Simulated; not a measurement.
# Single-point calculation of GdTiGe (part 1 of 2)

The run: single-point calculation of GdTiGe (I4/mmm, 6 atoms in the cell). Method and program: DFT, PBEsol, plane waves, PAW, spin-polarised.

The structure derives from an entry of the Crystallography Open Database. Figures and captions count atoms from 1; the log counts them from 0 in places.

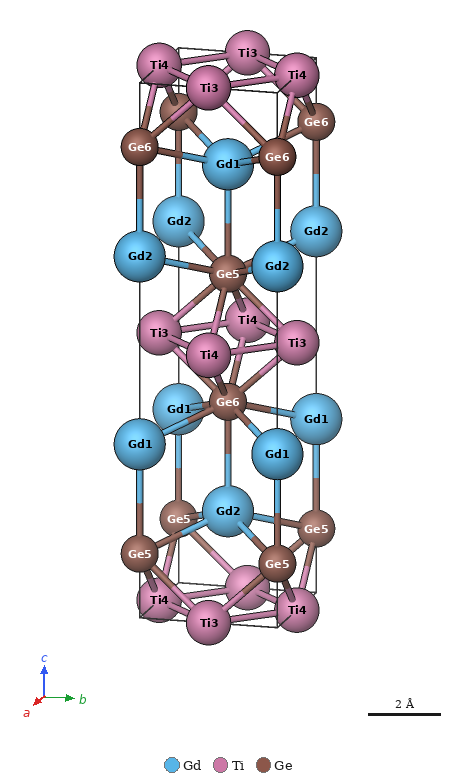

**Figure 1.** The structure (ball-and-stick view of the cell 2 times as large as that of the calculation, set on its symmetry axes, seen slightly off an axis; atoms are numbered from 1 in the order of the input). An atom can appear more than once, as a periodic image.

### Input
```yaml
crystal:
  lattice:
    - [-2.0018313704, 2.0018313704, 7.7396175618]
    - [2.0018313704, -2.0018313704, 7.7396175618]
    - [2.0018313704, 2.0018313704, -7.7396175618]
  atoms:
    - { symbol: Gd, position: [0.3243556097, 0.3243556097, 0.0], spin: 7.92 }
    - { symbol: Gd, position: [0.6756443903, 0.6756443903, 0.0], spin: 7.92 }
    - { symbol: Ti, position: [0.5, 0.0, 0.5], spin: 0.67 }
    - { symbol: Ti, position: [0.0, 0.5, 0.5], spin: 0.67 }
    - { symbol: Ge, position: [0.1197783006, 0.1197783006, 0.0] }
    - { symbol: Ge, position: [0.8802216994, 0.8802216994, 0.0] }
basis:
  ecutwfc: 420
kpoints:
  mp_grid: { grid: [12, 12, 12], shift: [0.5, 0.5, 0.5] }
hamiltonian:
  xc: pbesol
scf:
  occupations: { method: gaussian, width: 0.05 }
  lower_state_search: "off"
  mixing: { preconditioner: kerker_dos }
  convergence: { dr2_threshold: 1.0e-09 }
output:
  forces: true
  eigenvalues: true
  stress: true
magnetization:
  spin_polarized: true
```

Machine: 8 threads of Arm Neoverse N1, 24 GiB of memory available, shared host.

Launch command:
```bash
dft run input.yaml --threads 8 --pin off --max-ram 14336MiB --backend cpu --events-out ev --progress --plain --runs-dir out
```

### Output
```
Warning: output.stress: scf.convergence.dr2_threshold = 1e-9 eV is looser than the 6e-10 eV advised for a printed stress (1e-10 eV for each atom of the cell: 6). What an SCF threshold leaves in a stress goes as its square root, and in the free energy as the threshold itself, and one threshold admits the most on a small cell: of the crystals measured, under no hybrid functional and no lock of the moments, on runs that ended without the residual-converged pass, on stresses that held no estimate of that error, the worst erred by over 100 MPa in a component at 1e-7 eV an atom and by under 5 at 1e-10. Set scf.convergence.dr2_threshold to 6e-10 eV or tighter. The threshold is an SCF's pass mark: one that does not reach it within its budget of iterations ends unconverged, or closes short of it on a stop that the run arms, and scf.convergence.dr2_threshold's page says what that costs each kind of run
basis.fft_grid_basis auto: the FFT boxes are laid along the combinations [[1, 0, 1], [0, 1, 1], [0, 0, 1]] of the cell's own vectors, 4.004, 4.004 and 8.241 Å long. The dense box has 27×27×60 points. Along the cell's own vectors, as sized, it would have 60×60×60, 4.94 times as many. Of the 16 symmetry operations that the crystal satisfies within crystal.symmetry.tolerance (time reversal apart; of a slab, those that keep its plane) the dense box along the cell's own vectors carries 16, and the one as laid loses 12 of those. basis.fft_grid_basis: typed keeps the cell's own vectors: state it where this run's energies or levels are differenced outside the engine with another run's, or held beside a run that keeps those vectors.
Engine: dft, aarch64-unknown-linux-gnu
Pseudopotentials: kind: paw
Pseudopotential: Gd, paw, valence charge 18, recommended cutoff 420 eV (normal), Gd.paw
Pseudopotential: Ti, paw, valence charge 12, recommended cutoff 420 eV (normal), Ti.paw
Pseudopotential: Ge, paw, valence charge 14, recommended cutoff 420 eV (normal), Ge.paw
Functional definition: PBEsol
  exchange = pbesol_x
  correlation = pbesol_c
Crystal: 6 atoms, lattice volume = 124.061 Å³
Basis set: ecut = 420 eV, 2437 PW (Γ), FFT grids on a1+a3, a2+a3, a3, exchange–correlation on 54×54×120 points (8 copies of the dense FFT grid, shifted against one another)
Bands: 64, of which v1, the nominal top of the filled ones, is band 44 counted from 1 (43 counted from 0)
Symmetry: 16 space group operations
Space group: I4/mmm (ITA 139), of the structure as read, at distance tolerance 5.0e-5 Å
Magnetic group: BNS 139.531 (UNI 1191), of the structure as read, at distance tolerance 5.0e-5 Å
k-points: 159 of 1728
Non-local potential: Gd, projectors of the file, l = 0: 3, l = 1: 2, l = 2: 2, l = 3: 3
Non-local potential: Ti, projectors of the file, l = 0: 3, l = 1: 2, l = 2: 3, l = 3: 1
Non-local potential: Ge, projectors of the file, l = 0: 2, l = 1: 2, l = 2: 3, l = 3: 1
PAW form: soft (Blöchl's): semilocal exchange-correlation on the pseudo side does not see the compensation charge
PAW frozen core: Gd, regenerated for the run's functional, and the local potential with it (the file was generated under x = pbe(κ = 0.804, μ = 0.2195149727645171), c = pbe(β = 0.06672455060314922))
PAW frozen core: Ti, regenerated for the run's functional, and the local potential with it (the file was generated under x = pbe(κ = 0.804, μ = 0.2195149727645171), c = pbe(β = 0.06672455060314922))
PAW frozen core: Ge, regenerated for the run's functional, and the local potential with it (the file was generated under x = pbe(κ = 0.804, μ = 0.2195149727645171), c = pbe(β = 0.06672455060314922))
PAW one-centre angular grid: Gd, 590 points (default); XC on 64 Gauss nodes
PAW one-centre angular grid: Ti, 590 points (default); XC on 64 Gauss nodes
PAW one-centre angular grid: Ge, 590 points (default); XC on 64 Gauss nodes
Initial density: superposition of atomic densities (chi_scale 0.1, normalization cell, long waves kept (reshape's long-wave potential 0.14 eV rms))
Starting moments: Σ|m| = 17.18 μB on 4 of 6 sites
Initial wavefunctions: pseudopotential atomic-orbital guess
Functional: x = pbesol(κ = 0.804, μ = 0.12345679012345678), c = pbesol(β = 0.046)
spin=Collinear: DOS-adaptive Kerker preconditioning applied to the charge; magnetization (m = ρ↑ − ρ↓) channel mixes plain (no charge-response kernel on spin).
SCF iter   1: F=—  HF=-31911.781055 eV  |F-HF|=—  |Δ(HF+E_count)|=         —  Δρ=1.68e-1 (↑1.68e-1 ↓9.47e-2)  dr2=6.24e1  dr2_m=1.56e1  M=14.039 μB ∫|m|=14.163 μB  β_m=0.30  ethr=3.10e-3  ⟨swp⟩=6.1  Hψ=75638  notcnv=0  defer=28
SCF iter   2: F=—  HF=-31913.986126 eV  |F-HF|=—  |Δ(HF+E_count)|=    2.21e0  Δρ=1.63e-1 (↑1.21e-1 ↓1.63e-1)  dr2=7.13e0  dr2_m=2.22e1  M=16.811 μB ∫|m|=16.965 μB  β_m=0.30  ethr=3.10e-3  ⟨swp⟩=4.6  Hψ=47179  notcnv=0  defer=2372
SCF iter   3: F=—  HF=-31914.021598 eV  |F-HF|=—  |Δ(HF+E_count)|=   3.55e-2  Δρ=1.04e-1 (↑1.04e-1 ↓4.95e-2)  dr2=3.70e1  dr2_m=3.74e0  M=14.033 μB ∫|m|=14.160 μB  β_m=0.30  ethr=3.10e-3  ⟨swp⟩=3.3  Hψ=39883  notcnv=0  defer=2344
SCF iter   4: F=—  HF=-31913.650221 eV  |F-HF|=—  |Δ(HF+E_count)|=   3.71e-1  Δρ=9.31e-2 (↑9.31e-2 ↓8.32e-2)  dr2=1.24e0  dr2_m=8.62e0  M=15.936 μB ∫|m|=16.040 μB  β_m=0.30  ethr=3.10e-3  ⟨swp⟩=4.0  Hψ=41402  notcnv=0  defer=2297
SCF iter   5: F=—  HF=-31914.122319 eV  |F-HF|=—  |Δ(HF+E_count)|=   4.72e-1  Δρ=6.84e-2 (↑6.83e-2 ↓6.84e-2)  dr2=5.45e-1  dr2_m=5.22e0  M=16.203 μB ∫|m|=16.316 μB  β_m=0.30  ethr=1.41e-3  ⟨swp⟩=2.8  Hψ=35259  notcnv=0  defer=2227
SCF iter   6: F=—  HF=-31914.784357 eV  |F-HF|=—  |Δ(HF+E_count)|=   6.62e-1  Δρ=6.39e-2 (↑5.23e-2 ↓6.39e-2)  dr2=5.11e-1  dr2_m=3.82e0  M=16.479 μB ∫|m|=16.608 μB  β_m=1.00  ethr=6.20e-4  ⟨swp⟩=3.8  Hψ=43218  notcnv=0  defer=2227
SCF iter   7: F=—  HF=-31914.520657 eV  |F-HF|=—  |Δ(HF+E_count)|=   2.64e-1  Δρ=1.27e-2 (↑7.37e-3 ↓1.27e-2)  dr2=7.93e-1  dr2_m=1.31e-2  M=16.566 μB ∫|m|=16.720 μB  β_m=1.00  ethr=5.81e-4  ⟨swp⟩=2.8  Hψ=42138  notcnv=0  defer=2152
SCF iter   8: F=—  HF=-31914.864888 eV  |F-HF|=—  |Δ(HF+E_count)|=   3.44e-1  Δρ=1.13e-2 (↑1.13e-2 ↓9.62e-3)  dr2=8.00e-1  dr2_m=1.41e-3  M=16.633 μB ∫|m|=16.793 μB  β_m=0.30  ethr=5.81e-4  ⟨swp⟩=2.9  Hψ=30633  notcnv=0  defer=2041
Mixer restart at iter 8: flushing history
spin-set hold released at iteration 8 (site moments contracting): the magnetisation degrees of freedom join the quasi-Newton model from the next iteration; the mixer history was flushed
SCF iter   9: F=—  HF=-31914.889362 eV  |F-HF|=—  |Δ(HF+E_count)|=   2.45e-2  Δρ=4.72e-3 (↑4.13e-3 ↓4.72e-3)  dr2=1.13e-1  dr2_m=1.51e-3  M=16.702 μB ∫|m|=16.854 μB  β_m=0.60  ethr=5.81e-4  ⟨swp⟩=2.9  Hψ=37128  notcnv=0  defer=2038
SCF iter  10: F=—  HF=-31915.068385 eV  |F-HF|=—  |Δ(HF+E_count)|=   1.79e-1  Δρ=5.27e-3 (↑5.27e-3 ↓3.19e-3)  dr2=1.81e-1  dr2_m=1.75e-3  M=16.765 μB ∫|m|=16.920 μB  β_m=0.57  ethr=1.29e-4  ⟨swp⟩=2.6  Hψ=40720  notcnv=0  defer=2042
SCF iter  11: F=—  HF=-31915.047490 eV  |F-HF|=—  |Δ(HF+E_count)|=   2.09e-2  Δρ=1.75e-3 (↑9.47e-4 ↓1.75e-3)  dr2=3.43e-3  dr2_m=1.83e-3  M=16.840 μB ∫|m|=16.991 μB  β_m=0.64  ethr=1.29e-4  ⟨swp⟩=2.8  Hψ=34892  notcnv=0  defer=2055
SCF iter  12: F=—  HF=-31915.048755 eV  |F-HF|=—  |Δ(HF+E_count)|=   1.27e-3  Δρ=1.29e-3 (↑9.29e-4 ↓1.29e-3)  dr2=7.43e-4  dr2_m=1.25e-3  M=16.867 μB ∫|m|=17.018 μB  β_m=0.82  ethr=3.90e-6  ⟨swp⟩=2.1  Hψ=34794  notcnv=0  defer=2048
SCF iter  13: F=—  HF=-31915.051421 eV  |F-HF|=—  |Δ(HF+E_count)|=   2.67e-3  Δρ=9.21e-4 (↑7.48e-4 ↓9.21e-4)  dr2=3.24e-4  dr2_m=7.81e-4  M=16.986 μB ∫|m|=17.137 μB  β_m=0.91  ethr=8.44e-7  ⟨swp⟩=2.0  Hψ=35262  notcnv=0  defer=2048
SCF iter  14: F=—  HF=-31915.053156 eV  |F-HF|=—  |Δ(HF+E_count)|=   1.74e-3  Δρ=6.94e-4 (↑5.52e-4 ↓6.94e-4)  dr2=2.06e-4  dr2_m=4.31e-4  M=17.087 μB ∫|m|=17.241 μB  β_m=0.96  ethr=3.68e-7  ⟨swp⟩=2.0  Hψ=35099  notcnv=0  defer=2048
SCF iter  15: F=—  HF=-31915.055083 eV  |F-HF|=—  |Δ(HF+E_count)|=   1.93e-3  Δρ=4.01e-4 (↑2.07e-4 ↓4.01e-4)  dr2=4.52e-4  dr2_m=3.77e-5  M=17.284 μB ∫|m|=17.444 μB  β_m=0.94  ethr=2.34e-7  ⟨swp⟩=3.0  Hψ=36251  notcnv=0  defer=2048
SCF iter  16: F=—  HF=-31915.055017 eV  |F-HF|=—  |Δ(HF+E_count)|=   6.60e-5  Δρ=1.27e-4 (↑8.19e-5 ↓1.27e-4)  dr2=3.42e-5  dr2_m=3.52e-6  M=17.291 μB ∫|m|=17.451 μB  β_m=0.77  ethr=2.34e-7  ⟨swp⟩=2.0  Hψ=30311  notcnv=0  defer=2045
SCF iter  17: F=—  HF=-31915.054982 eV  |F-HF|=—  |Δ(HF+E_count)|=   3.49e-5  Δρ=2.85e-5 (↑2.55e-5 ↓2.85e-5)  dr2=4.92e-6  dr2_m=1.13e-7  M=17.292 μB ∫|m|=17.453 μB  β_m=0.88  ethr=3.89e-8  ⟨swp⟩=2.0  Hψ=28727  notcnv=0  defer=2045
SCF iter  18: F=—  HF=-31915.054982 eV  |F-HF|=—  |Δ(HF+E_count)|=   3.32e-7  Δρ=1.71e-5 (↑1.71e-5 ↓1.33e-5)  dr2=1.12e-6  dr2_m=1.33e-7  M=17.295 μB ∫|m|=17.456 μB  β_m=0.93  ethr=5.59e-9  ⟨swp⟩=2.0  Hψ=32750  notcnv=0  defer=2047
SCF iter  19: F=—  HF=-31915.054982 eV  |F-HF|=—  |Δ(HF+E_count)|=   3.69e-7  Δρ=1.31e-5 (↑1.31e-5 ↓1.04e-5)  dr2=7.17e-8  dr2_m=1.46e-7  M=17.290 μB ∫|m|=17.451 μB  β_m=0.85  ethr=1.27e-9  ⟨swp⟩=2.0  Hψ=32330  notcnv=0  defer=2048
SCF iter  20: F=—  HF=-31915.054982 eV  |F-HF|=—  |Δ(HF+E_count)|=   3.97e-7  Δρ=1.86e-6 (↑1.60e-6 ↓1.86e-6)  dr2=1.46e-8  dr2_m=2.13e-10  M=17.293 μB ∫|m|=17.454 μB  β_m=0.80  ethr=8.15e-11  ⟨swp⟩=2.7  Hψ=32688  notcnv=0  defer=2048
SCF iter  21: F=—  HF=-31915.054982 eV  |F-HF|=—  |Δ(HF+E_count)|=   3.87e-9  Δρ=7.83e-7 (↑4.96e-7 ↓7.83e-7)  dr2=5.13e-9  dr2_m=7.84e-11  M=17.293 μB ∫|m|=17.454 μB  β_m=0.83  ethr=1.66e-11  ⟨swp⟩=2.1  Hψ=26910  notcnv=0  defer=2048
iter 22 met the thresholds in force, and the SCF goes on: an eigenvalue changes by 0.10 meV, over its tolerance of 0.05 meV (output.eigenvalues, Limitations)
SCF iter  22: F=-31915.054982 eV  HF=-31915.054982 eV  |F-HF|=5.75e-10  |Δ(HF+E_count)|=    0.00e0  Δρ=3.56e-7 (↑3.49e-7 ↓3.56e-7)  dr2=6.57e-10  dr2_m=3.75e-11  M=17.293 μB ∫|m|=17.454 μB  β_m=0.79  ethr=1.14e-12  ⟨swp⟩=10.8  Hψ=97768  notcnv=0
SCF iter  23: F=-31915.054982 eV  HF=-31915.054982 eV  |F-HF|=1.09e-10  |Δ(HF+E_count)|=  2.18e-11  Δρ=1.12e-7 (↑1.12e-7 ↓1.01e-7)  dr2=1.50e-10  dr2_m=4.12e-12  M=17.293 μB ∫|m|=17.454 μB  ethr=1.00e-12  ⟨swp⟩=2.0  Hψ=58715  notcnv=0
SCF 1 converged in 23 iterations: F = -31915.054982 eV  dr2 = 1.50e-10
  greatest PAW one-centre occupation: 0.999 electrons in one spin orbital (limit 2), on the Ti atom at site 3 (counted from 0), in its partial waves of l = 0
```

The run behind this (6 atoms in its input) took 99 s (wall time) on 8 threads of Arm Neoverse N1. The machine was shared with other jobs. The program was a development build.
